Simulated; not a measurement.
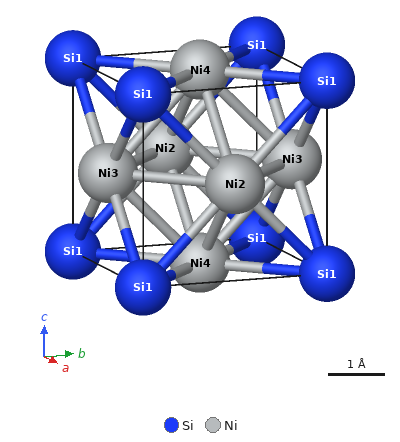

The structure (ball-and-stick view of the cell of the calculation, seen slightly off an axis; atoms are numbered from 1 in the order of the input). An atom can appear more than once, as a periodic image.

## Run report: Ni3Si, single-point calculation

The run: single-point calculation of Ni3Si (Pm-3m, 4 atoms in the cell). Method and program: DFT PBE, scalar-relativistic, plane waves, PAW, spin-polarised.

The structure derives from an entry of the Crystallography Open Database. Figures and captions count atoms from 1; the log counts them from 0 in places.

Input file:
```yaml
crystal:
  lattice:
    - [3.5511006308, 0.0, 0.0]
    - [0.0, 3.5511006308, 0.0]
    - [0.0, 0.0, 3.5511006308]
  atoms:
    - { symbol: Si, position: [0.0, 0.0, 0.0] }
    - { symbol: Ni, position: [0.0, 0.5, 0.5], spin: 0.8 }
    - { symbol: Ni, position: [0.5, 0.0, 0.5], spin: 0.8 }
    - { symbol: Ni, position: [0.5, 0.5, 0.0], spin: 0.8 }
basis:
  ecutwfc: 420
  ecutrho_ratio: 4
kpoints:
  mp_grid: { grid: [10, 10, 10] }
hamiltonian:
  xc: pbe
scf:
  occupations: { method: gaussian, width: 0.05 }
output:
  forces: true
  stress: true
  eigenvalues: true
  populations: true
magnetization:
  spin_polarized: true
```

Hardware: 4 threads of Arm Neoverse V2, 24 GiB of memory available, shared host.

Launch command:
```bash
dft run input.yaml --threads 4 --pin off --max-ram 9216MiB --backend cpu --events-out ev --progress --plain --runs-dir out
```

What the program printed:
```
Engine: dft, aarch64-unknown-linux-gnu
Pseudopotentials: kind: paw
Pseudopotential: Si, paw, valence charge 4, recommended cutoff 420 eV (normal), Si.paw
Pseudopotential: Ni, paw, valence charge 18, recommended cutoff 420 eV (normal), Ni.paw
Functional definition: PBE
  parameter kappa = 0.804
  parameter beta = 0.06672455060314922
  exchange = pbe_x(kappa = kappa, mu = beta*pi^2/3)
  correlation = pbe_c(beta = beta)
Crystal: 4 atoms, lattice volume = 44.781 Å³
Basis set: ecut = 420 eV, 895 PW (Γ), exchange–correlation on 48×48×48 points (8 copies of the dense FFT grid, shifted against one another)
Bands: 37, of which v1, the nominal top of the filled ones, is band 29 counted from 1 (28 counted from 0)
Symmetry: 48 space group operations
Space group: Pm-3m (ITA 221), of the structure as read, at distance tolerance 3.6e-5 Å
Magnetic group: BNS 221.92 (UNI 1594), of the structure as read, at distance tolerance 3.6e-5 Å
k-points: 56 of 1000
Non-local potential: Si, projectors of the file, l = 0: 2, l = 1: 2, l = 2: 2
Non-local potential: Ni, projectors of the file, l = 0: 3, l = 1: 2, l = 2: 3, l = 3: 1
PAW form: soft (Blöchl's): semilocal exchange-correlation on the pseudo side does not see the compensation charge
PAW one-centre angular grid: Si, 110 points (default); XC on 64 Gauss nodes
PAW one-centre angular grid: Ni, 590 points (default); XC on 64 Gauss nodes
Initial density: superposition of atomic densities (chi_scale 0.1, normalization cell)
Starting moments: Σ|m| = 2.4 μB on 3 of 4 sites
Initial wavefunctions: pseudopotential atomic-orbital guess
Functional: x = pbe(κ = 0.804, μ = 0.2195149727645171), c = pbe(β = 0.06672455060314922)
iter 1 solved again at ethr=1.97e-3 eV; its pass at ethr=3.10e-3 eV (dr2=1.14e0 eV) is discarded
SCF iter   1: F=—  HF=-18153.354851 eV  |F-HF|=—  |Δ(HF+E_count)|=         —  Δρ=1.04e-1 (↑1.04e-1 ↓5.33e-2)  dr2=1.15e0  dr2_m=2.35e0  M=0.378 μB ∫|m|=0.554 μB  β_m=0.30  ethr=1.97e-3  ⟨swp⟩=1.0  Hψ=19593  notcnv=0
Mixer restart at iter 1: flushing history
preconditioner: auto → Kerker (q_TF=auto, 2.848 Å⁻¹)  [metal: Δε(μ)=0.003 eV  Ē_g=8.015 eV  σ=0.050 eV  W_gap=0.04  n_scr=18 (ndim 8)  ℏωp=32.4 eV  f_vac=0.000  D(μ)=2.88/eV (n_scr^D=26)]
spin=Collinear: Kerker preconditioning applied to the charge; magnetization (m = ρ↑ − ρ↓) channel mixes plain (no charge-response kernel on spin).
SCF iter   2: F=—  HF=-18153.547631 eV  |F-HF|=—  |Δ(HF+E_count)|=   1.93e-1  Δρ=7.42e-2 (↑4.92e-2 ↓7.42e-2)  dr2=5.06e-1  dr2_m=1.49e0  M=0.241 μB ∫|m|=0.392 μB  β_m=0.53  ethr=1.97e-3  ⟨swp⟩=2.0  Hψ=6361  notcnv=0
SCF iter   3: F=—  HF=-18155.611788 eV  |F-HF|=—  |Δ(HF+E_count)|=    2.06e0  Δρ=5.03e-2 (↑2.32e-2 ↓5.03e-2)  dr2=5.60e-1  dr2_m=5.17e-1  M=0.124 μB ∫|m|=0.243 μB  β_m=0.77  ethr=8.72e-4  ⟨swp⟩=2.7  Hψ=7105  notcnv=0  defer=256
SCF iter   4: F=—  HF=-18156.897051 eV  |F-HF|=—  |Δ(HF+E_count)|=    1.29e0  Δρ=2.14e-2 (↑2.11e-2 ↓2.14e-2)  dr2=6.84e-1  dr2_m=3.19e-4  M=0.044 μB ∫|m|=0.080 μB  β_m=0.76  ethr=8.72e-4  ⟨swp⟩=2.9  Hψ=7021  notcnv=0  defer=256
SCF iter   5: F=—  HF=-18156.763547 eV  |F-HF|=—  |Δ(HF+E_count)|=   1.34e-1  Δρ=6.81e-3 (↑6.81e-3 ↓2.09e-3)  dr2=1.46e-2  dr2_m=3.74e-3  M=0.041 μB ∫|m|=0.069 μB  β_m=0.88  ethr=8.72e-4  ⟨swp⟩=2.7  Hψ=6843  notcnv=0  defer=258
SCF iter   6: F=—  HF=-18156.759969 eV  |F-HF|=—  |Δ(HF+E_count)|=   3.58e-3  Δρ=4.58e-3 (↑3.01e-3 ↓4.58e-3)  dr2=1.66e-2  dr2_m=3.65e-4  M=0.003 μB ∫|m|=0.006 μB  β_m=0.94  ethr=2.51e-5  ⟨swp⟩=2.0  Hψ=6692  notcnv=0  defer=260
SCF iter   7: F=—  HF=-18156.762092 eV  |F-HF|=—  |Δ(HF+E_count)|=   2.12e-3  Δρ=1.22e-4 (↑1.22e-4 ↓9.38e-5)  dr2=1.73e-5  dr2_m=1.05e-6  M=0.002 μB ∫|m|=0.004 μB  β_m=0.97  ethr=2.51e-5  ⟨swp⟩=2.0  Hψ=6332  notcnv=0  defer=260
SCF iter   8: F=—  HF=-18156.762072 eV  |F-HF|=—  |Δ(HF+E_count)|=   2.04e-5  Δρ=9.04e-5 (↑9.04e-5 ↓6.34e-5)  dr2=2.28e-6  dr2_m=2.05e-6  M=0.002 μB ∫|m|=0.003 μB  β_m=0.99  ethr=2.98e-8  ⟨swp⟩=2.1  Hψ=7032  notcnv=0  defer=260
SCF iter   9: F=—  HF=-18156.762072 eV  |F-HF|=—  |Δ(HF+E_count)|=   4.01e-7  Δρ=6.92e-5 (↑6.92e-5 ↓1.62e-5)  dr2=1.31e-6  dr2_m=6.50e-7  M=0.001 μB ∫|m|=0.001 μB  β_m=0.99  ethr=3.93e-9  ⟨swp⟩=2.1  Hψ=5451  notcnv=0  defer=260
SCF iter  10: F=—  HF=-18156.762071 eV  |F-HF|=—  |Δ(HF+E_count)|=   1.16e-7  Δρ=2.36e-5 (↑2.36e-5 ↓8.22e-6)  dr2=3.03e-7  dr2_m=2.94e-8  M=0.000 μB ∫|m|=0.001 μB  β_m=1.00  ethr=2.26e-9  ⟨swp⟩=1.6  Hψ=4822  notcnv=0  defer=260
SCF iter  11: F=—  HF=-18156.762071 eV  |F-HF|=—  |Δ(HF+E_count)|=   2.71e-8  Δρ=8.03e-6 (↑8.03e-6 ↓5.12e-6)  dr2=2.98e-9  dr2_m=1.76e-8  M=0.000 μB ∫|m|=0.000 μB  β_m=1.00  ethr=5.23e-10  ⟨swp⟩=2.3  Hψ=5639  notcnv=0  defer=260
SCF iter  12: F=—  HF=-18156.762071 eV  |F-HF|=—  |Δ(HF+E_count)|=   2.11e-9  Δρ=1.28e-6 (↑1.28e-6 ↓7.15e-7)  dr2=1.19e-9  dr2_m=7.46e-11  M=0.000 μB ∫|m|=0.000 μB  β_m=1.00  ethr=5.14e-12  ⟨swp⟩=2.0  Hψ=7392  notcnv=0  defer=260
SCF iter  13: F=-18156.762071 eV  HF=-18156.762071 eV  |F-HF|=5.09e-11  |Δ(HF+E_count)|=  2.76e-10  Δρ=4.47e-7 (↑4.47e-7 ↓2.46e-7)  dr2=9.45e-11  dr2_m=1.88e-11  M=-0.000 μB ∫|m|=0.000 μB  ethr=2.04e-12  ⟨swp⟩=6.7  Hψ=15299  notcnv=0
SCF 1 converged in 13 iterations: F = -18156.762071 eV  dr2 = 9.45e-11
  greatest PAW one-centre occupation: 1.001 electrons in one spin orbital (limit 2), on the Ni atom at site 3 (counted from 0), in its partial waves of l = 1
Starting moments: Σ|m| = 6 μB on 3 of 4 sites
SCF iter   1: F=—  HF=-18155.506332 eV  |F-HF|=—  |Δ(HF+E_count)|=         —  Δρ=1.75e-1 (↑1.16e-1 ↓1.75e-1)  dr2=2.06e0  dr2_m=8.54e0  M=1.685 μB ∫|m|=2.196 μB  β_m=0.30  ethr=3.10e-3  ⟨swp⟩=5.6  Hψ=14499  notcnv=0
preconditioner: auto → Kerker (q_TF=auto, 2.848 Å⁻¹)  [metal: Δε(μ)=0.016 eV  Ē_g=8.990 eV  σ=0.050 eV  W_gap=0.17  n_scr=18 (ndim 8)  ℏωp=32.4 eV  f_vac=0.000  D(μ)=2.89/eV (n_scr^D=26)]
spin=Collinear: Kerker preconditioning applied to the charge; magnetization (m = ρ↑ − ρ↓) channel mixes plain (no charge-response kernel on spin).
SCF iter   2: F=—  HF=-18155.959806 eV  |F-HF|=—  |Δ(HF+E_count)|=   4.53e-1  Δρ=1.14e-1 (↑1.04e-1 ↓1.14e-1)  dr2=5.48e-1  dr2_m=4.79e0  M=1.539 μB ∫|m|=2.077 μB  β_m=0.30  ethr=3.10e-3  ⟨swp⟩=2.0  Hψ=5666  notcnv=0  defer=244
SCF iter   3: F=—  HF=-18156.204769 eV  |F-HF|=—  |Δ(HF+E_count)|=   2.45e-1  Δρ=8.98e-2 (↑7.86e-2 ↓8.98e-2)  dr2=3.31e-1  dr2_m=2.88e0  M=1.396 μB ∫|m|=1.902 μB  β_m=0.30  ethr=9.45e-4  ⟨swp⟩=2.0  Hψ=4547  notcnv=0  defer=244
SCF iter   4: F=—  HF=-18156.294286 eV  |F-HF|=—  |Δ(HF+E_count)|=   8.95e-2  Δρ=7.19e-2 (↑7.19e-2 ↓5.69e-2)  dr2=6.84e-2  dr2_m=1.70e0  M=1.303 μB ∫|m|=1.777 μB  β_m=0.30  ethr=5.71e-4  ⟨swp⟩=2.9  Hψ=7118  notcnv=0  defer=246
SCF iter   5: F=—  HF=-18156.419114 eV  |F-HF|=—  |Δ(HF+E_count)|=   1.25e-1  Δρ=5.77e-2 (↑5.75e-2 ↓5.77e-2)  dr2=4.32e-3  dr2_m=1.36e0  M=1.038 μB ∫|m|=1.520 μB  β_m=0.30  ethr=1.18e-4  ⟨swp⟩=2.2  Hψ=6089  notcnv=0  defer=245
SCF iter   6: F=—  HF=-18156.508254 eV  |F-HF|=—  |Δ(HF+E_count)|=   8.91e-2  Δρ=5.16e-2 (↑5.16e-2 ↓4.92e-2)  dr2=2.35e-3  dr2_m=1.04e0  M=0.837 μB ∫|m|=1.309 μB  β_m=0.30  ethr=7.45e-6  ⟨swp⟩=2.0  Hψ=7226  notcnv=0  defer=245
SCF iter   7: F=—  HF=-18156.575454 eV  |F-HF|=—  |Δ(HF+E_count)|=   6.72e-2  Δρ=4.77e-2 (↑4.54e-2 ↓4.77e-2)  dr2=2.13e-3  dr2_m=8.90e-1  M=0.611 μB ∫|m|=1.076 μB  β_m=0.30  ethr=4.05e-6  ⟨swp⟩=2.1  Hψ=6577  notcnv=0  defer=245
SCF iter   8: F=—  HF=-18156.631021 eV  |F-HF|=—  |Δ(HF+E_count)|=   5.56e-2  Δρ=4.14e-2 (↑3.88e-2 ↓4.14e-2)  dr2=2.40e-3  dr2_m=6.60e-1  M=0.478 μB ∫|m|=0.911 μB  β_m=0.30  ethr=3.67e-6  ⟨swp⟩=2.0  Hψ=6572  notcnv=0  defer=245
SCF iter   9: F=—  HF=-18156.671800 eV  |F-HF|=—  |Δ(HF+E_count)|=   4.08e-2  Δρ=3.53e-2 (↑3.18e-2 ↓3.53e-2)  dr2=4.93e-3  dr2_m=4.62e-1  M=0.393 μB ∫|m|=0.783 μB  β_m=0.30  ethr=3.67e-6  ⟨swp⟩=2.0  Hψ=6114  notcnv=0  defer=245
SCF iter  10: F=—  HF=-18156.699062 eV  |F-HF|=—  |Δ(HF+E_count)|=   2.73e-2  Δρ=2.76e-2 (↑2.76e-2 ↓2.74e-2)  dr2=1.55e-4  dr2_m=3.10e-1  M=0.339 μB ∫|m|=0.684 μB  β_m=0.30  ethr=3.67e-6  ⟨swp⟩=2.0  Hψ=6083  notcnv=0  defer=247
Mixer restart at iter 10: flushing history
spin-set hold released at iteration 10 (site moments contracting): the magnetisation degrees of freedom join the quasi-Newton model from the next iteration; the mixer history was flushed
SCF iter  11: F=—  HF=-18156.717715 eV  |F-HF|=—  |Δ(HF+E_count)|=   1.87e-2  Δρ=2.32e-2 (↑2.20e-2 ↓2.32e-2)  dr2=5.50e-4  dr2_m=2.10e-1  M=0.293 μB ∫|m|=0.601 μB  β_m=0.47  ethr=2.67e-7  ⟨swp⟩=2.3  Hψ=7343  notcnv=0  defer=248
SCF iter  12: F=—  HF=-18156.759331 eV  |F-HF|=—  |Δ(HF+E_count)|=   4.16e-2  Δρ=1.15e-2 (↑1.15e-2 ↓3.08e-3)  dr2=1.94e-2  dr2_m=2.12e-2  M=0.143 μB ∫|m|=0.295 μB  β_m=0.46  ethr=2.67e-7  ⟨swp⟩=3.0  Hψ=9545  notcnv=0  defer=247
SCF iter  13: F=—  HF=-18156.760504 eV  |F-HF|=—  |Δ(HF+E_count)|=   1.17e-3  Δρ=1.52e-3 (↑1.36e-3 ↓1.52e-3)  dr2=2.00e-4  dr2_m=6.92e-4  M=0.085 μB ∫|m|=0.162 μB  β_m=0.73  ethr=2.67e-7  ⟨swp⟩=2.6  Hψ=9188  notcnv=0  defer=246
SCF iter  14: F=—  HF=-18156.761475 eV  |F-HF|=—  |Δ(HF+E_count)|=   9.71e-4  Δρ=1.28e-3 (↑1.28e-3 ↓8.29e-4)  dr2=9.38e-5  dr2_m=4.34e-4  M=0.072 μB ∫|m|=0.124 μB  β_m=0.87  ethr=2.67e-7  ⟨swp⟩=2.0  Hψ=6210  notcnv=0  defer=246
SCF iter  15: F=—  HF=-18156.761961 eV  |F-HF|=—  |Δ(HF+E_count)|=   4.86e-4  Δρ=5.36e-4 (↑5.36e-4 ↓4.81e-4)  dr2=1.23e-6  dr2_m=1.06e-4  M=0.041 μB ∫|m|=0.062 μB  β_m=0.93  ethr=1.62e-7  ⟨swp⟩=2.4  Hψ=6939  notcnv=0  defer=246
SCF iter  16: F=—  HF=-18156.762052 eV  |F-HF|=—  |Δ(HF+E_count)|=   9.15e-5  Δρ=2.98e-4 (↑1.47e-4 ↓2.98e-4)  dr2=1.17e-5  dr2_m=1.78e-5  M=0.019 μB ∫|m|=0.028 μB  β_m=0.97  ethr=2.13e-9  ⟨swp⟩=3.1  Hψ=8639  notcnv=0  defer=246
SCF iter  17: F=—  HF=-18156.762071 eV  |F-HF|=—  |Δ(HF+E_count)|=   1.92e-5  Δρ=6.20e-5 (↑6.20e-5 ↓2.77e-5)  dr2=2.10e-6  dr2_m=2.81e-7  M=0.003 μB ∫|m|=0.004 μB  β_m=0.98  ethr=2.13e-9  ⟨swp⟩=2.9  Hψ=7929  notcnv=0  defer=248
SCF iter  18: F=—  HF=-18156.762072 eV  |F-HF|=—  |Δ(HF+E_count)|=   5.11e-7  Δρ=4.37e-5 (↑4.37e-5 ↓3.36e-5)  dr2=1.78e-6  dr2_m=2.11e-8  M=0.001 μB ∫|m|=0.001 μB  β_m=0.99  ethr=2.13e-9  ⟨swp⟩=2.1  Hψ=5244  notcnv=0  defer=248
iter 19 did not close the SCF: its close was put off for a magnetic moment that had not settled (scf_convergence_deferred on its scf_iter line)
SCF iter  19: F=-18156.762071 eV  HF=-18156.762071 eV  |F-HF|=1.92e-8  |Δ(HF+E_count)|=   2.54e-7  Δρ=9.01e-6 (↑9.01e-6 ↓3.08e-6)  dr2=3.36e-8  dr2_m=4.48e-9  M=-0.000 μB ∫|m|=0.001 μB  β_m=1.00  ethr=1.72e-10  ⟨swp⟩=2.0  Hψ=12114  notcnv=0
SCF iter  20: F=-18156.762071 eV  HF=-18156.762071 eV  |F-HF|=7.49e-10  |Δ(HF+E_count)|=   3.17e-9  Δρ=1.13e-6 (↑9.59e-7 ↓1.13e-6)  dr2=1.48e-9  dr2_m=5.94e-12  M=0.000 μB ∫|m|=0.000 μB  ethr=5.80e-11  ⟨swp⟩=1.5  Hψ=9957  notcnv=0
SCF 2 converged in 20 iterations: F = -18156.762071 eV  dr2 = 1.48e-9
  greatest PAW one-centre occupation: 1.001 electrons in one spin orbital (limit 2), on the Ni atom at site 2 (counted from 0), in its partial waves of l = 1
WARN: the starting moments were not kept: the SCF closed with an absolute magnetisation of 2.8e-5 μB, where they sum to 2.4 μB in size (3 sites). That is at most 0.1 of that sum. Measured as dr2_m measures the in/out step, that magnetisation stands 5.7e-10 eV from none, at or under the dr2_threshold of 1.0e-7 eV: it is no larger than a step whose dr2_m would equal this threshold. The system may hold no moment; this SCF shows only that its start led to no more than that. To try another start: raise the starting moments (crystal.atoms[].spin, magnetization.per_species, magnetization.initial_magnetization, or on a non-collinear deck that types none of these the spinor_matrix: blocks that start its atoms; where the total moment is fixed, keep their sum and leave initial_magnetization as it is; typed ones take the place of any that the run laid by itself, positive ones on a crystal's lanthanoids without a Hubbard term where scf.initial_density.shell_occupations: [] is typed) or, if the notice of its spin-set hold's release reads "site moments contracting" or "site moments show no strong build", lengthen the hold (scf.mixing.spin_hold: { on: { confirm: 4 } }). Each may lead to a state that holds a moment. A second SCF, from the converged charge density, with the starting moments and any scf.initial_density.shell_occupations laid on it anew, would have followed, and was not run: the deck does not ask for one (magnetization.retry_lost_moments is false, the default). To let it run, set magnetization.retry_lost_moments: true and run the deck again, where that key's refused combinations let it; where memory then withholds it, that run's warning says so.
SCF converged after 13 iterations
Magnetization: -0.0000 μB (29.0000 up, 29.0000 down)
Absolute magnetization: 0.0000 μB (∫|ρ↑−ρ↓|, with the PAW one-centre terms)
Spin contamination: 0.0000 ħ² per cell (⟨S²⟩ above its minimum at these occupations)
Per-site moments (μB) at R_I (Å): [(9.79524017272929e-7, 1.035790526394734), (-7.400943337820247e-6, 1.035790526394734), (-7.400943337326492e-6, 1.035790526394734), (-7.400943338100303e-6, 1.035790526394734)]
Free energy (F): -18156.762071 eV
Harris-Foulkes:  -18156.762071 eV  (|F-HF|=5.09e-11)
Internal energy: -18156.759099 eV  (E = F + TS)
E sigma→0 (E₀):  -18156.760585 eV
Entropy (-TS):   -0.002973 eV (-0.743 meV/atom)
Fermi energy:    16.669388 eV
--- Per-component energies (eV) ---
  E_band       = -885.964032
  E_kinetic    = 892.550788
  E_local      = -11802.538681  (includes V_loc(G=0)·N_el)
  E_nonlocal   = 1932.991826
  E_hartree    = 5026.565631
  E_xc         = -311.555483
  E_vxc        = -377.567813  (∫ρ·V_xc dr)
  E_paw        = -5405.020954  (= ΣΔE_a)
  E_vpaw       = -1584.532521  (= ΣTr[D̂ρ^β])
  E_aug_tail   = 0.001398  (compensation charges beyond the density's cutoff)
  E_ewald      = -8489.753623
  E_smearing   = -0.002973  (= −TS)
  E_closure    = 0.000000  (closes the sum)
  Σ components = -18156.762071   (vs F -18156.762071, Δ=0.00e0)
--- Forces (eV/Å), atoms counted from 1 ---
  atom   1  Si    -0.00000000     0.00000000     0.00000000
  atom   2  Ni     0.00000000    -0.00000000     0.00000000
  atom   3  Ni    -0.00000000    -0.00000000     0.00000000
  atom   4  Ni     0.00000000    -0.00000000    -0.00000000
  max |Σ_I F_I| component: 9.01e-29 eV/Å
--- Stress (GPa, compression-positive) ---
       -7.453797       0.000000       0.000000
       -0.000000      -7.453797       0.000000
        0.000000       0.000000      -7.453797
  P = ⅓ Tr σ = -7.4538 GPa (-74.538 kbar)
--- Band table (eV; the first three rows and the last of 112) ---
  k-point 0 ↑: bands = ["-86.4119", "-86.3819", "-86.3819", "-46.8756", "-46.8756", "-46.8756", "-46.8283", "-46.8283", "-46.8283", "-46.6788", "-46.6788", "-46.6788", "5.0034", "12.0023", "12.8302", "12.8302", "13.3281", "13.3281", "13.3281", "15.2271", "15.2271", "15.2271", "15.7997", "15.7997", "15.7997", "16.1027", "16.1027", "16.4177", "16.7255", "16.7255", "16.7255", "21.1345", "22.8103", "22.8103", "26.9111", "26.9111", "26.9111"]
  k-point 1 ↑: bands = ["-86.4113", "-86.3825", "-86.3819", "-46.8741", "-46.8741", "-46.8736", "-46.8288", "-46.8288", "-46.8285", "-46.6812", "-46.6799", "-46.6799", "5.1168", "12.0151", "12.6603", "12.9100", "13.3159", "13.3159", "13.3605", "14.9969", "14.9969", "15.1920", "15.4632", "15.9253", "15.9253", "16.1046", "16.1087", "16.3719", "16.7256", "16.9361", "16.9361", "21.3963", "22.7928", "23.1826", "26.5368", "26.5368", "26.6305"]
  k-point 2 ↑: bands = ["-86.4094", "-86.3844", "-86.3819", "-46.8697", "-46.8697", "-46.8678", "-46.8304", "-46.8304", "-46.8288", "-46.6878", "-46.6827", "-46.6827", "5.4504", "11.6778", "12.4732", "13.1365", "13.2720", "13.2720", "13.4518", "14.7231", "14.7231", "15.0358", "15.0934", "15.8912", "15.8912", "15.9898", "16.0990", "16.2459", "16.7259", "17.5822", "17.5822", "21.6242", "22.7421", "24.2313", "25.3783", "25.3783", "26.2772"]
  k-point 55 ↓: bands = ["-86.3918", "-86.3918", "-86.3918", "-46.8979", "-46.8979", "-46.8979", "-46.8219", "-46.7815", "-46.7815", "-46.7815", "-46.6495", "-46.6495", "8.7110", "12.5870", "12.5870", "12.5870", "13.0624", "13.0624", "13.0624", "14.5995", "14.5995", "14.5995", "15.3219", "15.3219", "15.3219", "15.5213", "15.5213", "16.2811", "16.5009", "16.5009", "16.5009", "17.7485", "20.5151", "20.5151", "20.5151", "32.8827", "32.8827"]
--- Löwdin populations: 4 sites ---
  site symbol       q [e]    m [muB]
     0     Si      4.4183     0.0000
     1     Ni     17.6313    -0.0000
     2     Ni     17.6313    -0.0000
     3     Ni     17.6313    -0.0000
  spilling = 0.011859 (of n_electrons = 58.000000)
```

File populations.tsv:
```
# site	symbol	l	j	q_up	q_dn
# orbitals = lowdin
# n_electrons = 58.000000
# spilling = 0.011859
0	Si	0_3S	-	0.737903	0.737903
0	Si	1_3P	-	1.471251	1.471249
1	Ni	0_3S	-	0.996576	0.996576
1	Ni	0_4S	-	0.370673	0.370673
1	Ni	1_3P	-	2.998318	2.998318
1	Ni	2_3D	-	4.450075	4.450082
2	Ni	0_3S	-	0.996576	0.996576
2	Ni	0_4S	-	0.370673	0.370673
2	Ni	1_3P	-	2.998318	2.998318
2	Ni	2_3D	-	4.450075	4.450082
3	Ni	0_3S	-	0.996576	0.996576
3	Ni	0_4S	-	0.370673	0.370673
3	Ni	1_3P	-	2.998318	2.998318
3	Ni	2_3D	-	4.450075	4.450082
```

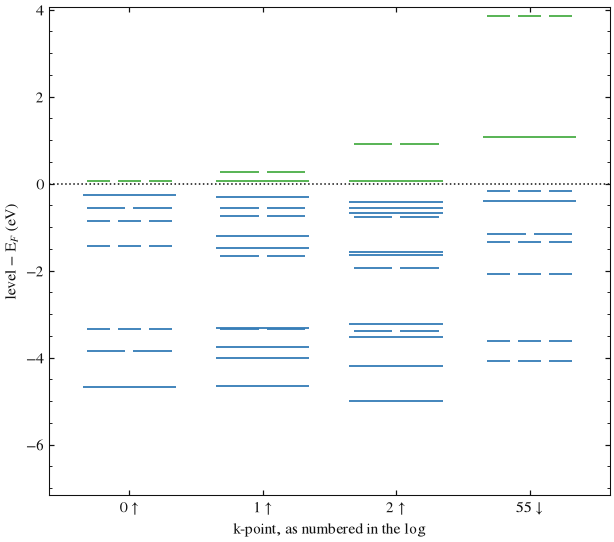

Kohn–Sham levels near the Fermi level (dotted) at the few k-points that the log prints; levels within 0.02 eV of each other stand side by side. The system is metallic on the full mesh.

Key numbers:

- outcome: converged
- space group (tolerance 0.01 Å): Pm-3m (221)
- electrons treated: 58
- free energy: −18156.7621 eV
- Fermi energy: 16.669 eV
- gap on the k-point mesh: none (metallic)
- net moment of the cell: 0.00 μB
- integrated absolute moment: 0.00 μB
- pressure: −7.45 GPa
- largest force (length of the vector): under 0.001 eV/Å
- wall time: 11 s (CPU time 36 s)
- peak memory: 0.48 GiB

Notes:

The program warns: some starting moments were not kept. The cell is under a tension of 7.5 GPa at this level, so it is not at its equilibrium volume.
